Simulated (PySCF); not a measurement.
# C₁₂H₉F: NMR shifts

Wanted: NMR shifts for C₁₂H₉F (`Fc1ccccc1-c1ccccc1`).

Computed with PySCF 2.14.0 and routines of our own; the level stands in each step. Atoms count from 0.

**Experimental background.**

G. Saielli, R. Bini, A. Bagno, Computational 19F NMR. 2. Organic compounds, RSC Adv. 2014, ESI (exp. from Berger-Braun-Kalinowski 1994 and Everett 1995) reports: 19F shift of F0 against CFCl3 (phase not stated) -118.6 ppm.

How close the calculation comes is told below.

### 1 The starting structure

22 atoms, charge 0, multiplicity 1; geometry from: GFN2-xTB.

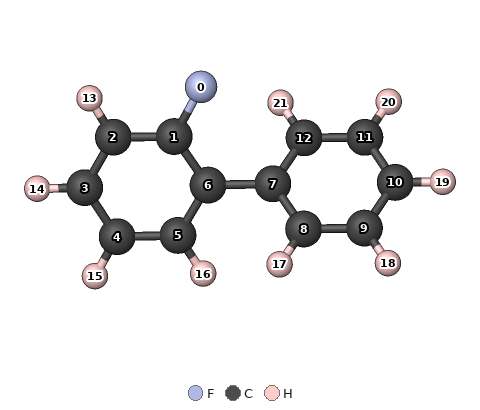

The starting geometry (fluorine light blue, carbon dark grey, hydrogen pink).

### 2 NMR shifts: GIAO KT3/pcSseg-1

What the job is given:

```
{"job": {"kind": "nmr", "xc": "KT3", "basis": "pcSseg-1", "pop": false}, "charge": 0, "multiplicity": 1}
F     -0.720001     2.302144     0.676260
C     -1.414284     1.208015     0.290651
C     -2.792538     1.297107     0.252614
C     -3.528900     0.187442    -0.123397
C     -2.879340    -0.992125    -0.448462
C     -1.499571    -1.065370    -0.393641
C     -0.731505     0.036778    -0.026037
C      0.738034    -0.043790     0.023742
C      1.357765    -1.095184     0.693286
C      2.736982    -1.178044     0.739223
C      3.512523    -0.219473     0.108140
C      2.902934     0.827329    -0.562620
C      1.523916     0.919392    -0.601396
H     -3.265977     2.229541     0.518600
H     -4.605920     0.245070    -0.161160
H     -3.450162    -1.858558    -0.747910
H     -0.995380    -1.983406    -0.656936
H      0.751838    -1.835693     1.195584
H      3.208615    -1.992148     1.270424
H      4.589888    -0.287874     0.139883
H      3.503467     1.576041    -1.058353
H      1.051368     1.734440    -1.129006
```

Level: GIAO KT3/pcSseg-1 NMR shielding, non-relativistic, gas phase.

Run with:

```
$ OMP_NUM_THREADS=1 python large_run.py task.json out
```

This one command runs all jobs of the session in turn.

The log of the run:

```text
start: PBE on a coarse grid of 18798 points
cycle   1  E = -561.5456133211  dE =  2.002e+00  |g| = 7.305e-01  |ddm| = 5.006e+00
cycle   2  E = -561.3831859805  dE =  1.624e-01  |g| = 1.117e+00  |ddm| = 1.982e+00
cycle   3  E = -561.6609200995  dE = -2.777e-01  |g| = 2.539e-01  |ddm| = 1.318e+00
cycle   4  E = -561.6779602995  dE = -1.704e-02  |g| = 7.925e-02  |ddm| = 3.649e-01
cycle   5  E = -561.6794663605  dE = -1.506e-03  |g| = 3.594e-02  |ddm| = 1.253e-01
cycle   6  E = -561.6797761712  dE = -3.098e-04  |g| = 9.869e-03  |ddm| = 4.415e-02
final grid: 177449 points
cycle   7  E = -571.3300012583  dE = -2.729e-02  |g| = 1.762e-01  |ddm| = 8.637e-01
cycle   8  E = -571.3145415935  dE =  1.546e-02  |g| = 3.486e-01  |ddm| = 6.058e-01
cycle   9  E = -571.3344071266  dE = -1.987e-02  |g| = 2.856e-02  |ddm| = 4.519e-01
cycle  10  E = -571.3346040994  dE = -1.970e-04  |g| = 1.357e-02  |ddm| = 4.932e-02
cycle  11  E = -571.3346511153  dE = -4.702e-05  |g| = 4.211e-03  |ddm| = 1.830e-02
cycle  12  E = -571.3346553764  dE = -4.261e-06  |g| = 1.294e-03  |ddm| = 5.534e-03
cycle  13  E = -571.3346563259  dE = -9.496e-07  |g| = 6.470e-04  |ddm| = 1.922e-03
cycle  14  E = -571.3346558387  dE =  4.872e-07  |g| = 1.617e-04  |ddm| = 1.004e-03
cycle  15  E = -571.3346578503  dE = -2.012e-06  |g| = 5.266e-05  |ddm| = 2.314e-04
converged SCF energy = -571.3346578503

GIAO shielding tensors (ppm)
atom      isotropic    diamagn.    paramagn.     s11        s22        s33       span
  0 F      279.127     479.368    -200.241    196.689    278.889    361.802    165.113
  1 C       26.027     245.728    -219.701    -40.256     35.896     82.440    122.696
  2 C       74.066     255.632    -181.566     -3.931     63.016    163.112    167.043
  3 C       62.532     253.074    -190.542    -33.323     52.186    168.733    202.056
  4 C       67.037     252.268    -185.231    -30.963     58.773    173.301    204.264
  5 C       60.170     249.526    -189.356    -30.445     52.802    158.151    188.596
  6 C       58.871     262.286    -203.415      1.393     20.358    154.863    153.470
  7 C       53.857     257.141    -203.283    -33.345     30.902    164.016    197.361
  8 C       62.367     249.783    -187.416    -31.862     55.815    163.148    195.009
  9 C       62.328     252.020    -189.691    -38.827     53.511    172.301    211.128
 10 C       63.564     251.479    -187.915    -36.353     53.269    173.775    210.129
 11 C       63.314     251.896    -188.582    -36.117     53.412    172.646    208.763
 12 C       59.981     248.903    -188.922    -34.891     49.349    165.484    200.375
 13 H       24.630      30.061      -5.431     21.162     25.156     27.574      6.413
 14 H       24.460      28.849      -4.389     21.118     25.690     26.572      5.454
 15 H       24.611      30.257      -5.646     21.271     25.484     27.078      5.807
 16 H       24.485      34.569     -10.084     20.224     23.632     29.600      9.376
 17 H       24.475      34.583     -10.108     20.309     23.404     29.712      9.403
 18 H       24.308      30.000      -5.692     20.959     24.884     27.082      6.123
 19 H       24.430      28.650      -4.219     21.252     25.396     26.643      5.391
 20 H       24.373      29.924      -5.551     20.997     25.039     27.084      6.086
 21 H       24.200      34.107      -9.907     19.793     22.945     29.864     10.070
```

Run time: 16 s. Hardware: 1 thread of Arm Neoverse V1, shared host; peak memory 0.5 GiB.

Shifts follow as δ = σ(reference) − σ, with reference shieldings (ppm) from runs at the same level and on the same kind of geometry: 1H TMS 31.76, 13C TMS 184.7, 19F CFCl3 142.4. The references are single molecules in the gas phase, so shifts against H2O, NH3, PH3, H3PO4 or CFCl3 are not on the usual liquid scales and can be off by tens of ppm. Atoms listed in one row are averaged.

```csv
atoms,environment,σ (ppm),δ (ppm),measured
C1,aromatic carbon bearing fluorine,26.0,158.7,–
C7,substituted aromatic carbon,53.9,130.9,–
C6,substituted aromatic carbon,58.9,125.9,–
C5,aromatic CH,60.2,124.6,–
"C8, C12",aromatic CH,61.2,123.5,–
C3,aromatic CH,62.5,122.2,–
"C9, C11",aromatic CH,62.8,121.9,–
C10,aromatic CH,63.6,121.2,–
C4,aromatic CH,67.0,117.7,–
C2,aromatic CH,74.1,110.7,–
"H17, H21",hydrogen on an aromatic CH,24.34,7.42,–
"H18, H20",hydrogen on an aromatic CH,24.34,7.42,–
H19,hydrogen on an aromatic CH,24.43,7.33,–
H14,hydrogen on an aromatic CH,24.46,7.30,–
H16,hydrogen on an aromatic CH,24.48,7.28,–
H15,hydrogen on an aromatic CH,24.61,7.15,–
H13,hydrogen on an aromatic CH,24.63,7.13,–
F0,aryl fluorine,279.1,-136.8,-118.6
```

Sources of the measured values: G. Saielli, R. Bini, A. Bagno, Computational 19F NMR. 2. Organic compounds, RSC Adv. 2014, ESI (exp. from Berger-Braun-Kalinowski 1994 and Everett 1995), against CFCl3.

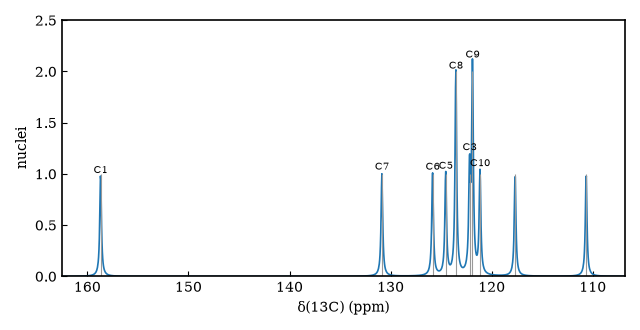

13C lines at the computed shifts, without couplings. Lines are broadened to a width of 0.19 ppm (Lorentzian).

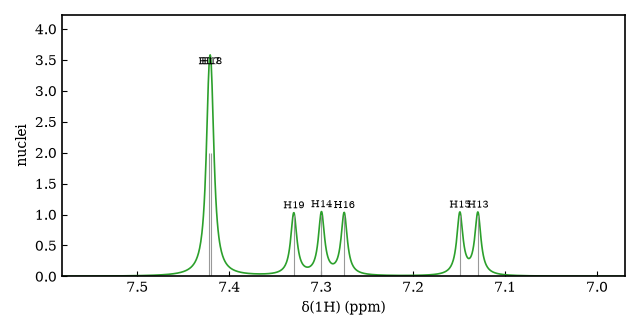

1H lines at the computed shifts, without couplings. Lines are broadened to a width of 0.01 ppm (Lorentzian).

Ring of atoms C1, C2, C3, C4, C5, C6: NICS(0) -9.9, NICS(1) -10.5, NICS(1)zz -25.9 ppm (means of both faces).

Ring of atoms C7, C8, C9, C10, C11, C12: NICS(0) -8.3, NICS(1) -10.5, NICS(1)zz -27.2 ppm (means of both faces).

### 3 What came out

```
                                                              quantity                                                                     value
13C shifts against TMS (KT3/pcSseg-1, means over atoms taken as alike)  158.7, 130.9, 125.9, 124.6, 123.5, 122.2, 121.9, 121.2, 117.7, 110.7 ppm
 1H shifts against TMS (KT3/pcSseg-1, means over atoms taken as alike)                              7.42, 7.42, 7.33, 7.30, 7.28, 7.15, 7.13 ppm
                               19F shifts against CFCl3 (KT3/pcSseg-1)                                                                -136.8 ppm
                              measured, and computed on the same scale                                                   F0 δ -118.6, -136.8 ppm
```

What this shows: The one measured 19F shift is missed by -18.2 ppm (computed less measured, unscaled). Vibration, temperature and solvent are missing from the calculation, and it holds one conformer, so part of the miss against the measured shifts is not the functional's. NICS(1)zz of -26 ppm above the planar ring from C1 marks a diatropic (aromatic) ring current. NICS(1)zz of -27 ppm above the planar ring from C7 marks a diatropic (aromatic) ring current.
